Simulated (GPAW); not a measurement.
# Bands by layer and vacuum level of the (100) face of fcc Al (8-atom slab), part 2 of 2

Aim: the bands that angle-resolved photoemission would see on the (100) face of fcc Al (8-atom slab), and the vacuum level.

From the literature, measured:
- Work function, clean Al(100): 4.41 eV (quoted literature experimental value). Quoted in “Microstructure, Corrosion and Mechanical Properties of TiC Particles/Al-5Mg Composite Fillers for Tungsten Arc Welding of 5083 Aluminum Alloy”, 2019, pmc:6766326.
- Band energy, surface-state band bottom at Gamma-bar, energy below Fermi level: 2.76 eV (angle-resolved UPS (He I); sputtered and annealed clean single-crystal surface; Band bottom from a parabolic fit to the photoemission dispersion; Table II credits the experimental values to ref. 10). Quoted in “Theoretical analysis of the electronic structure of the stable and metastable c(2x2) phases of Na on Al(001): Comparison with angle-resolved ultra-violet photoemission spectra”, 1998, arxiv:cond-mat/9808012.

GPAW 26.7.0; DFT, PBEsol, PAW datasets of GPAW, plane waves, scalar-relativistic.

So far, work function, upper face (eV): step 2 (relaxation) 4.30.

## 3. Layer-resolved bands, DOS and potential

This is the main run. States are solved along the surface zone's path and weighed by where they lie along the normal, since photoemission sees the top layers.

The input, run.py:

```python
import json
import numpy as np
from ase import Atoms
from ase.parallel import paropen
from gpaw import GPAW, PW, FermiDirac, Mixer, MixerDif, setup_paths

setup_paths.insert(0, '.')
atoms = Atoms(['Al', 'Al', 'Al', 'Al', 'Al', 'Al', 'Al', 'Al'],
              cell=[[2.863782, 0.0, 0.0], [0.0, 2.863782, 0.0], [0.0, 0.0, 28.175]],
              scaled_positions=[[0.0, 0.0, 0.751915], [0.5, 0.5, 0.680012], [-0.0, 0.0, 0.607052], [0.5, 0.5, 0.535936], [0.0, 0.0, 0.464064], [0.5, 0.5, 0.392948], [0.0, -0.0, 0.319988], [0.5, 0.5, 0.248085]],
              pbc=(True, True, True))
params = dict(mode=PW(420),
              xc='PBEsol',
              kpts={'size': (14, 14, 1), 'gamma': True},
              occupations=FermiDirac(0.05),
              nbands=-9,
              maxiter=200,
              txt='gs.txt',
              mixer=Mixer(0.05, 8, 80))
atoms.calc = calc = GPAW(**params)
atoms.get_potential_energy()
ef = calc.get_fermi_level()
nk, ns = len(calc.get_ibz_k_points()), calc.get_number_of_spins()
out = dict(free=atoms.get_potential_energy(force_consistent=True), ef=ef, nel=calc.get_number_of_electrons(), cell=atoms.cell[:], frac=atoms.get_scaled_positions(wrap=False),
           eig=[[calc.get_eigenvalues(k, s) for k in range(nk)] for s in range(ns)], forces=atoms.get_forces(apply_constraint=False))
out['v'] = calc.get_electrostatic_potential().mean(axis=(0, 1))
out['site_potential'] = calc.get_atomic_electrostatic_potentials()
dos = calc.dos(shift_fermi_level=False)
e = ef + np.arange(-30, 12, 0.05)
out['e'], out['dos'] = e - ef, dos.raw_dos(e, width=0.15)
kpts = [[0.5, 0.5, 0.0], [0.475, 0.475, 0.0], [0.45, 0.45, 0.0], [0.425, 0.425, 0.0], ..., [0.5, 0.464286, 0.0]]  # list cut here
bands = calc.fixed_density(kpts=kpts, symmetry='off', txt='bands.txt', convergence={'bands': -2})
out['band_e'] = [[bands.get_eigenvalues(k, s) for k in range(len(kpts))] for s in range(ns)]
bands.write('bands.gpw', mode='all')
with paropen('out.json', 'w') as f:
    json.dump(out, f, default=lambda a: a.tolist())
```

Command:

```bash
$ gpaw-setup -f PBEsol Al > setup.log
$ OMP_NUM_THREADS=1 mpirun -n 2 gpaw python run.py > run.log
```

Numbers of over 12 decimals in the logs are rounded to 6 here.

The log of the run:

```text
__  _  _
 | _ |_)|_||  |
 |__||  | ||/\| - 26.7.0

units:  Angstrom and eV
cores:  2
OpenMP: True

Versions:

Paths:
        _gpaw.cpython-312-x86_64-linux-gnu.so

Git-hashes:

OMP_NUM_THREADS: 1

Environment variables:
  GPAW_CPUPY:          False
  GPAW_DEBUG:          False
  GPAW_MPI_BACKEND:    cgpaw
  GPAW_MPI_OPTIONS:    None
  GPAW_NO_C_EXTENSION: False
  GPAW_NO_GPU_MPI:     False
  GPAW_TRACE:          False
  GPAW_USE_GPUS:       False

Input parameters:
  mode=PW(ecut=420.0),
  kpts=MonkhorstPack(size=(14, 14, 1), gamma=True),
  maxiter=200,
  mixer=Pulay(name='pulay', nmaxold=8, beta=0.05, weight=80, sigma=0.015, g_ss=None),
  nbands=-9,
  occupations=Occupations(name='fermi-dirac', width=0.05, fixmagmom=False),
  xc=XC(name='PBEsol')

Diagonalizing LCAO Hamiltonian
Converting LCAO to pw mode
   .------.
  /|      |
 * |      |
 | |      |
 | |      |
 | |      |
 | |      |
 | |      |
 | |      |
 | |      |
 | |      |
 Al|      |
 | | Al   |
 | |      |
 | |      |
 | |      |
 Al|      |
 | | Al   |
 | |      |
 | |      |
 | |      |
 Al|      |
 | | Al   |
 | |      |
 | |      |
 | |      |
 Al|      |
 | | Al   |
 | |      |
 | |      |
 | |      |
 | |      |
 | |      |
 | |      |
 | |      |
 | .------.
 |/      /
 *------*

Atoms  # Å, Bohr magnetons
|   | symbol |        x |        y |         z |    initial magnetic moments |
|---|--------|----------|----------|-----------|-----------------------------|
| 0 |     Al | 0.000000 | 0.000000 | 21.185205 | ( 0.0000,  0.0000,  0.0000) |
| 1 |     Al | 1.431891 | 1.431891 | 19.159338 | ( 0.0000,  0.0000,  0.0000) |
| 2 |     Al | 0.000000 | 0.000000 | 17.103690 | ( 0.0000,  0.0000,  0.0000) |
| 3 |     Al | 1.431891 | 1.431891 | 15.099997 | ( 0.0000,  0.0000,  0.0000) |
| 4 |     Al | 0.000000 | 0.000000 | 13.075003 | ( 0.0000,  0.0000,  0.0000) |
| 5 |     Al | 1.431891 | 1.431891 | 11.071310 | ( 0.0000,  0.0000,  0.0000) |
| 6 |     Al | 0.000000 | 0.000000 |  9.015662 | ( 0.0000,  0.0000,  0.0000) |
| 7 |     Al | 1.431891 | 1.431891 |  6.989795 | ( 0.0000,  0.0000,  0.0000) |

Unit cell  # Å
| periodic |        x |        y |         z |   lengths |    angles |
|----------|----------|----------|-----------|-----------|-----------|
|      yes | 2.863782 | 0.000000 |  0.000000 |  2.863782 | 90.000000 |
|      yes | 0.000000 | 2.863782 |  0.000000 |  2.863782 | 90.000000 |
|      yes | 0.000000 | 0.000000 | 28.175000 | 28.175000 | 90.000000 |

Number of symmetries: 8
Symmetry operations  # r_c * U_cc + t_c -> r_c
|   | kind |            matrix            |
|---|------|------------------------------|
| 0 |  E   |  1, 0, 0,  0, 1, 0,  0, 0, 1 |
| 1 |  σ   |  1, 0, 0,  0,-1, 0,  0, 0, 1 |
| 2 |  σ   |  0, 1, 0,  1, 0, 0,  0, 0, 1 |
| 3 |  C4  |  0, 1, 0, -1, 0, 0,  0, 0, 1 |
| 4 |  C4  |  0,-1, 0,  1, 0, 0,  0, 0, 1 |
| 5 |  σ   |  0,-1, 0, -1, 0, 0,  0, 0, 1 |
| 6 |  σ   | -1, 0, 0,  0, 1, 0,  0, 0, 1 |
| 7 |  C2  | -1, 0, 0,  0,-1, 0,  0, 0, 1 |

BZ-sampling:
  Number of BZ points: 196
  Number of IBZ points: 36

  Monkhorst-Pack size: [14, 14, 1]
  Monkhorst-Pack shift: [0.035714, 0.035714, 0.0]

K-points  # in reciprocal-cell coordinates
|     |                                coordinates |     weight |
|-----|--------------------------------------------|------------|
|   0 | (  0.00000000,   0.00000000,   0.00000000) | 0.00510204 |
|   1 | (  0.07142857,   0.00000000,   0.00000000) | 0.02040816 |
|   2 | (  0.07142857,   0.07142857,   0.00000000) | 0.02040816 |
|   3 | (  0.14285714,   0.00000000,   0.00000000) | 0.02040816 |
|   4 | (  0.14285714,   0.07142857,   0.00000000) | 0.04081633 |
|   5 | (  0.14285714,   0.14285714,   0.00000000) | 0.02040816 |
|   6 | (  0.21428571,   0.00000000,   0.00000000) | 0.02040816 |
|   7 | (  0.21428571,   0.07142857,   0.00000000) | 0.04081633 |
|   8 | (  0.21428571,   0.14285714,   0.00000000) | 0.04081633 |
|   9 | (  0.21428571,   0.21428571,   0.00000000) | 0.02040816 |
| ... |                                            |            |
|  35 | (  0.50000000,   0.50000000,   0.00000000) | 0.00510204 |

Plane wave coefficients: 4548
Cutoff: 420.0 eV

Spin-components: 1 (collinear spins)
Bands:           21
Projectors:      40
Spin-degeneracy: 2
Datatype:        complex128

  Storage: CPU
  Wave functions: 54_323_136 bytes (27_161_568 per core)
  Projectors: 56_909_952 bytes (28_454_976 per core)

Parallelization:
  kpt:    2
  domain: 1
  band:   1

Density:
  Valence electrons: 24.0
  Components: 1
  Grid points: [ 14  14 135]
  Charge: 0.0  # |e|

Potential:
  Grid points: [ 14  14 135]

species:
  Al:
    name:    Aluminium
    Z:       13.0
    valence: 3
    core:    10
    charge:  0.0  # [|e|]
    compensation charges:
      type: gauss
      rc: 0.34  # [Å]
      lmax: 2
    cutoffs:
      filter: 1.91  # [Å]
      core: 2.36  # [Å]
    projectors
    | kind |    occ | energy [eV] | rcut [Å] |
    |------|--------|-------------|----------|
    |   3s |  2.000 |      -7.715 |    1.085 |
    |   3p |  1.000 |      -2.689 |    1.085 |
    |    s |        |      19.497 |    1.085 |
    |    p |        |      24.522 |    1.085 |
    |    d |        |       0.000 |    1.085 |

    Using partial waves for Al as LCAO basis

Reference energy: -52721.021815  # eV

eigensolver:
  PPCG
  Converge bands: occupied
  niter=2

density mixing:
  Pulay-Mixer
  Linear mixing parameters: 0.05
  Old densities: 8
  Fourier metric: weight=80, sigma=0.015

occupation numbers:
  Fermi-Dirac:
    width: 0.0500  # eV

poisson solver:
  ecut: 3360.0  # eV

xc functional:
  name: PBEsol with 2 nearest neighbor stencil

Initialization done in: 2.598 s

convergence criteria:
- Maximum [total energy] change in last 3 cyles: 0.0005 eV / valence electron
- Maximum integral of absolute [dens]ity change: 0.0001 electrons / valence electron
- Maximum integral of absolute [eigenst]ate change: 4e-08 eV^2 / valence electron
maximum number of iterations: 200

SCF iterations
|iter     |     time |      energy | eigst |  dens |
|---------|----------|-------------|-------|-------|
|iter:   1|          |  -31.801198 | -0.18 |       |
|iter:   2|          |  -31.710260 | -1.68 | -0.92 |
|iter:   3|          |  -31.636922 | -2.90 | -0.98 |
|iter:   4|          |  -31.576489 | -3.01 | -0.99 |
|iter:   5|          |  -31.546825 | -2.91 | -1.09 |
|iter:   6|          |  -31.554669 | -3.30 | -1.37 |
|iter:   7|          |  -31.550014c| -3.92 | -1.61 |
|iter:   8|          |  -31.540562 | -3.81 | -1.80 |
|iter:   9|          |  -31.539807c| -4.34 | -2.15 |
|iter:  10|          |  -31.539187c| -4.64 | -2.37 |
|iter:  11|          |  -31.539177c| -5.68 | -2.77 |
|iter:  12|          |  -31.539186c| -6.34 | -2.83 |
|iter:  13|          |  -31.539225c| -6.10 | -2.90 |
|iter:  14|          |  -31.539244c| -6.37 | -3.16 |
|iter:  15|          |  -31.539245c| -7.28 | -3.36 |
|iter:  16|          |  -31.539251c| -7.09 | -3.48 |
|iter:  17|          |  -31.539251c| -7.72c| -3.85 |
|iter:  18|          |  -31.539252c| -7.62c| -3.85 |
|iter:  19|          |  -31.539252c| -8.09c| -4.35c|

Converged in 19 steps
SCF loop duration: 42.021 s (2.212 s/step)
Energy contributions relative to reference atoms: (reference = -52721.021815)

Energy contributions:
  Kinetic:          26.173301
  Coulomb:         -13.281597
  Zero:             -0.044283
  External:          0.000000
  Xc:              -44.373216
  Entropy:          -0.026915
  Spinorbit:         0.000000
  ----------------------------
  Free energy:     -31.552709
  Extrapolated:    -31.539252

dipole moment: (-19.701113, -19.701113, -0.000054)  # |e|*Ang

Fermi level: 2.249
Eigenvalues  # (at kpt = [0.000, 0.000, 0.000])
| band index |      eig [eV] | occ [0-2] |
|------------|---------------|-----------|
|          0 |        -8.686 |     2.000 |
|          1 |        -8.273 |     2.000 |
|          2 |        -7.652 |     2.000 |
|          3 |        -6.813 |     2.000 |
|          4 |        -5.665 |     2.000 |
|          5 |        -4.367 |     2.000 |
|          6 |        -2.880 |     2.000 |
|          7 |        -1.132 |     2.000 |
|          8 |        -0.042 |     2.000 |
|          9 |         2.328 |     0.343 |
|         10 |         4.095 |     0.000 |
|         11 |         5.602 |     0.000 |
|         12 |         6.237 |     0.000 |
|         13 |         7.409 |     0.000 |
|         14 |         7.506 |     0.000 |
|         15 |         7.948 |     0.000 |
|         16 |         7.948 |     0.000 |
|        ... |               |           |
|         20 |         8.846 |     0.000 |

No gap
No difference between direct/indirect transitions

Forces  # eV/Ang
|       x |       y |        z |
|---------|---------|----------|
| 0.00000 | 0.00000 | -0.01998 |  # Al   0
| 0.00000 | 0.00000 | -0.12453 |  # Al   1
| 0.00000 | 0.00000 |  0.06823 |  # Al   2
| 0.00000 | 0.00000 | -0.12397 |  # Al   3
| 0.00000 | 0.00000 |  0.12404 |  # Al   4
| 0.00000 | 0.00000 | -0.06827 |  # Al   5
| 0.00000 | 0.00000 |  0.12454 |  # Al   6
| 0.00000 | 0.00000 |  0.01992 |  # Al   7

Force computation time: 0.418  # s

timing:  # [seconds]
  Total:  92.186  # ━━━━━━━━━━━━━━━━━━━━━━━━━━━━━━━━━━━━━━━━━━━━━━━━━━━━━━━━━
  Init:    2.075  # ━╸
  SCF:    42.021  # ━━━━━━━━━━━━━━━━━━━━━━━━━━
  Forces:  0.419  # ╸

Max RSS: 335.055  # MiB
```

Wall time 94 s (2 MPI ranks of Intel Xeon at 2.80GHz (Skylake/Cascade Lake), shared host); 3 min of CPU time.

This step gave:

| Quantity | Value |
| --- | --- |
| Fermi energy | 2.249 eV |
| work function, upper face | 4.309 eV |
| work function, lower face | 4.309 eV |
| DOS at the Fermi level | 3.288 states/eV/cell |

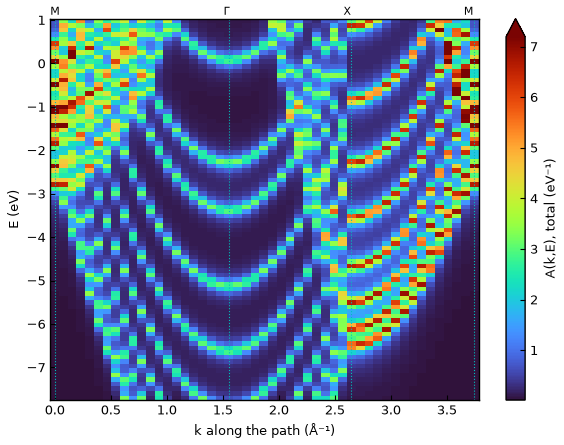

A(k,E), total over k along the path and E. Zero: Fermi level.

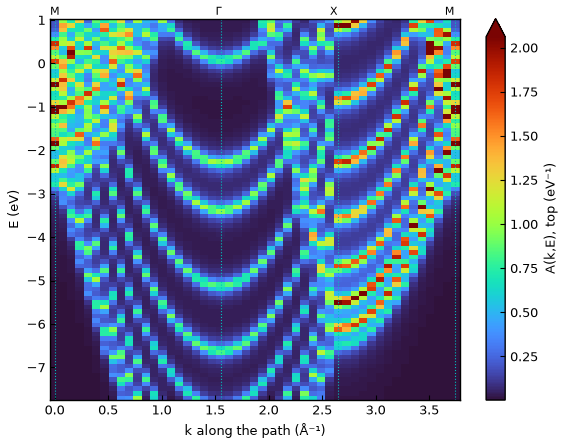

A(k,E), top over k along the path and E. Zero: Fermi level.

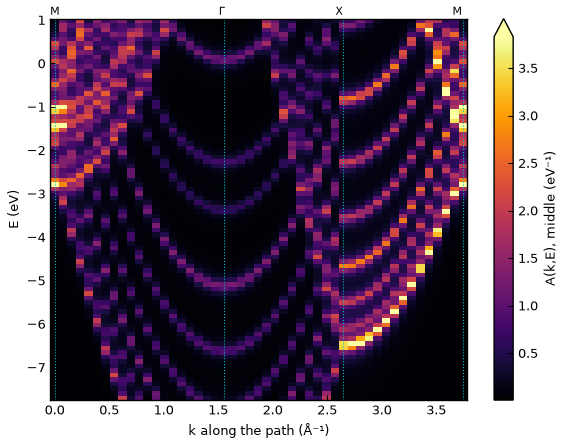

A(k,E), middle over k along the path and E. Zero: Fermi level.

Peaks of A(k,E) at the labelled points: for each region the eleven nearest the zero at most, each over 6 % of that point's highest, and the highest may be left out; weight and spread sum the levels within three half widths or 0.3 eV, so near peaks share levels. Peaks of the spectral function, the first 40 of 63 rows:

| point | weight on | E (eV) | A (1/eV) | weight near the peak | rms spread of levels (eV) |
| --- | --- | --- | --- | --- | --- |
| M | total | -2.76 | 6.951 | 2 | 0 |
| M | total | -2.38 | 7.146 | 2 | 0 |
| M | total | -1.8 | 7.369 | 2 | 0 |
| M | total | -1.46 | 7.786 | 2 | 0 |
| M | total | -1.04 | 13.31 | 4 | 0.01 |
| M | total | -0.48 | 7.183 | 2 | 0 |
| M | total | 0.04 | 7.154 | 2 | 0 |
| M | total | 0.42 | 7.021 | 2 | 0 |
| M | top | -2.76 | 0.761 | 0.189 | 0 |
| M | top | -2.38 | 1.881 | 0.547 | 0 |
| M | top | -1.8 | 2.285 | 0.664 | 0 |
| M | top | -1.46 | 1.035 | 0.198 | 0 |
| M | top | -1.04 | 3.469 | 1.058 | 0.01 |
| M | top | -0.48 | 2.084 | 0.591 | 0 |
| M | top | 0.04 | 1.741 | 0.476 | 0 |
| M | top | 0.42 | 2.065 | 0.598 | 0 |
| M | middle | -2.76 | 4.417 | 1.336 | 0 |
| M | middle | -2.38 | 1.944 | 0.481 | 0 |
| M | middle | -1.8 | 2.415 | 0.6 | 0 |
| M | middle | -1.46 | 4.693 | 1.33 | 0 |
| M | middle | -1.04 | 4.552 | 1.326 | 0.01 |
| M | middle | -0.48 | 2.548 | 0.709 | 0 |
| M | middle | 0.04 | 2.254 | 0.617 | 0 |
| M | middle | 0.42 | 2.504 | 0.719 | 0 |
| Γ | total | -6.62 | 3.218 | 1 | 0 |
| Γ | total | -5.12 | 3.196 | 1 | 0 |
| Γ | total | -3.38 | 3.229 | 1 | 0 |
| Γ | total | -2.3 | 3.201 | 1 | 0 |
| Γ | total | 0.08 | 3.209 | 1 | 0 |
| Γ | top | -6.62 | 0.931 | 0.29 | 0 |
| Γ | top | -5.12 | 0.887 | 0.277 | 0 |
| Γ | top | -3.38 | 1.054 | 0.327 | 0 |
| Γ | top | -2.3 | 1.025 | 0.32 | 0 |
| Γ | top | 0.08 | 0.873 | 0.272 | 0 |
| Γ | middle | -6.62 | 0.989 | 0.307 | 0 |
| Γ | middle | -5.12 | 1.335 | 0.419 | 0 |
| Γ | middle | -3.38 | 0.669 | 0.206 | 0 |
| Γ | middle | -2.3 | 0.8 | 0.25 | 0 |
| Γ | middle | 0.08 | 1.278 | 0.4 | 0 |
| X | total | -6.5 | 6.821 | 2 | 0 |

The planar mean, electrostatic potential oscillates, so the rows of the table below give means over windows of 1.98 Å about each position, cut where the curve ends. Its maxima inside the range that stand out by 2 % of the span (Å: eV): 8.0: -1.94, 10.0: -1.70, 12.1: -2.05, 14.1: -1.86, 16.1: -2.05, 18.2: -1.70, 20.1: -1.94. Its minima: 7.0: -13.2, 9.0: -13.3, 11.1: -13.4, 13.0: -13.4, 15.1: -13.4, 17.1: -13.4, 19.2: -13.3, 21.2: -13.2.

From the Fermi level. Table of planar mean, electrostatic potential by z; means over each step:

| z (Å) | planar mean, electrostatic potential (eV) |
| --- | --- |
| 0.99 | 4.31 |
| 2.97 | 4.31 |
| 4.95 | 3.63 |
| 6.93 | -6.64 |
| 8.91 | -7.12 |
| 10.89 | -7.08 |
| 12.87 | -7.15 |
| 14.85 | -7.10 |
| 16.83 | -7.14 |
| 18.81 | -7.01 |
| 20.79 | -6.95 |
| 22.77 | 2.34 |
| 24.75 | 4.30 |
| 26.73 | 4.31 |

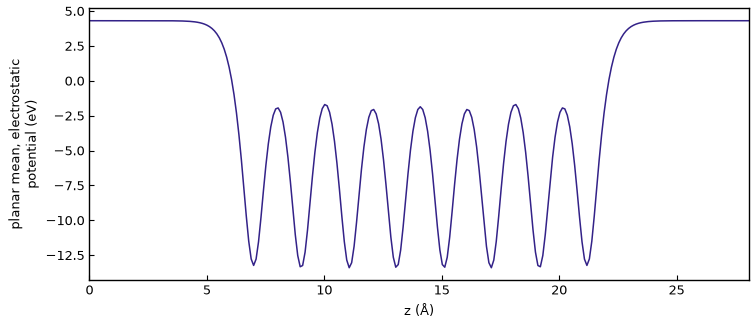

Planar mean, electrostatic potential, plotted against z.

The DOS has structure finer than the step of the table below, so its rows give means over 0.5 eV, whole bins alone (the curve runs from -12.2 to 0.8 eV). Peaks (eV: height): -4.40: 3.36, -3.30: 3.91, -2.00: 3.79, -1.50: 3.69, -0.90: 3.63, -0.20: 4.39, 0.50: 4.05.

Table of DOS by E, zero at the Fermi level; means over each step:

| E (eV) | DOS (states/eV/cell) |
| --- | --- |
| -11.5 | 1.0e-4 |
| -11.0 | 0.132 |
| -10.5 | 0.522 |
| -10.0 | 0.816 |
| -9.5 | 1.07 |
| -9.0 | 1.24 |
| -8.5 | 1.45 |
| -8.0 | 1.44 |
| -7.5 | 1.95 |
| -7.0 | 1.71 |
| -6.5 | 2.10 |
| -6.0 | 2.12 |
| -5.5 | 2.19 |
| -5.0 | 2.37 |
| -4.5 | 2.83 |
| -4.0 | 2.23 |
| -3.5 | 3.01 |
| -3.0 | 2.88 |
| -2.5 | 2.90 |
| -2.0 | 3.48 |
| -1.5 | 3.24 |
| -1.0 | 3.17 |
| -0.5 | 3.17 |
| 0.0 | 3.44 |
| 0.5 | 3.64 |

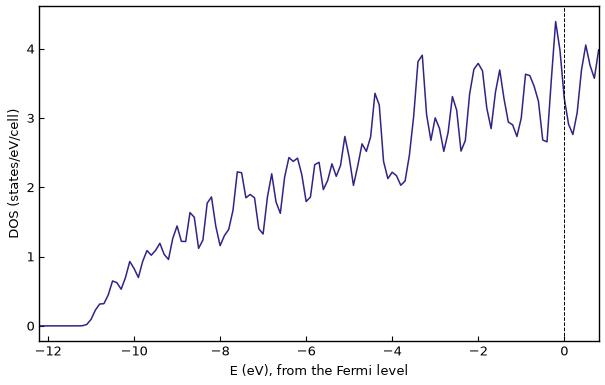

DOS, plotted against E.

Electrostatic potential energy averaged over the atom's compensation charge by atom:

```
atom  electrostatic potential energy averaged over the atom's compensation charge (eV)
 Al1                                                                             -62.9
 Al2                                                                             -62.9
 Al3                                                                             -62.8
 Al4                                                                             -62.8
 Al5                                                                             -62.8
 Al6                                                                             -62.8
 Al7                                                                             -62.9
 Al8                                                                             -62.9
```

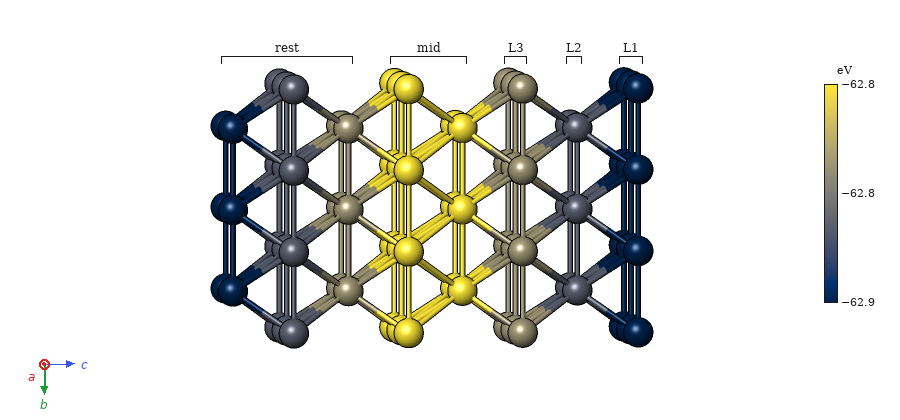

Atoms coloured by electrostatic potential energy averaged over the atom's compensation charge. 2×3×1 cells are drawn. Some periodic images of atoms are drawn too.

States with weight above 0.08 nearest the zero at M of the zone, within the window kept, -8.0 to 1.1 eV (levels that the program groups as degenerate share a row):

```csv
E (eV),"weight, total","weight, top","weight, middle"
-2.76,2.00,0.19,1.34
-2.38,2.00,0.55,0.48
-1.81,2.00,0.66,0.60
-1.46,2.00,0.20,1.33
-1.06,2.00,0.55,0.48
-1.04,2.00,0.51,0.85
-0.48,2.00,0.59,0.71
0.05,2.00,0.48,0.62
0.42,2.00,0.60,0.72
```

States with weight above 0.08 nearest the zero at Γ of the zone, within the window kept, -8.0 to 1.1 eV (levels that the program groups as degenerate share a row):

```csv
E (eV),"weight, total","weight, top","weight, middle"
-7.91,1.00,0.24,0.31
-6.62,1.00,0.29,0.31
-5.13,1.00,0.28,0.42
-3.38,1.00,0.33,0.21
-2.29,1.00,0.32,0.25
0.08,1.00,0.27,0.40
```

States with weight above 0.08 nearest the zero at X of the zone, within the window kept, -8.0 to 1.1 eV (levels that the program groups as degenerate share a row):

| E (eV) | weight, total | weight, top | weight, middle |
| --- | --- | --- | --- |
| -6.50 | 2.00 | 0.19 | 1.33 |
| -6.09 | 2.00 | 0.55 | 0.48 |
| -5.49 | 2.00 | 0.65 | 0.61 |
| -4.67 | 2.00 | 0.52 | 0.85 |
| -3.55 | 2.00 | 0.49 | 0.60 |
| -2.29 | 2.00 | 0.58 | 0.62 |
| -0.83 | 2.00 | 0.54 | 0.84 |
| 0.87 | 2.00 | 0.66 | 0.41 |

The largest force component on a free atom is 0.125 eV/Å, so the geometry isn't quite at rest for these settings.

## 4. Summary of results

```
work function : 4.31 eV
```

What this shows: The Fermi level of the (100) face of fcc Al (8-atom slab) lies 4.31 eV below the vacuum. No level with weight over 0.3 between −3.0 and 1.1 eV at the labelled points has over 36 % of its weight in the top region and under 6 % in the middle, the test used here for a surface state; levels near these limits can still be surface states of a thicker slab. Against experiment, the work function is 4.31 eV here and 4.41 eV measured (quoted in “Microstructure, Corrosion and Mechanical Properties of TiC Particles/Al-5Mg Composite Fillers for Tungsten Arc Welding of 5083 Aluminum Alloy”, 2019, pmc:6766326), 0.10 eV lower in the calculation. Small or evenly spaced maxima in the DOS and spectra can be ripples of the k-mesh or the slab's few quantum-well levels.

[Logs are printed without paths, hosts, clocks, repeated set-up lines and the standing remarks that a program may print on its own settings, such as how far it seeks lower states.]

[Hosts, paths, dates, database ids (printed as entryN), source tags and the programs' standing remarks are cut or masked in the printed files.]

[Maps of the electrostatic potential energy from the unnamed code leave out the sawtooth potential of an applied field or a dipole correction, so their vacuum need not be flat; work functions include it.]
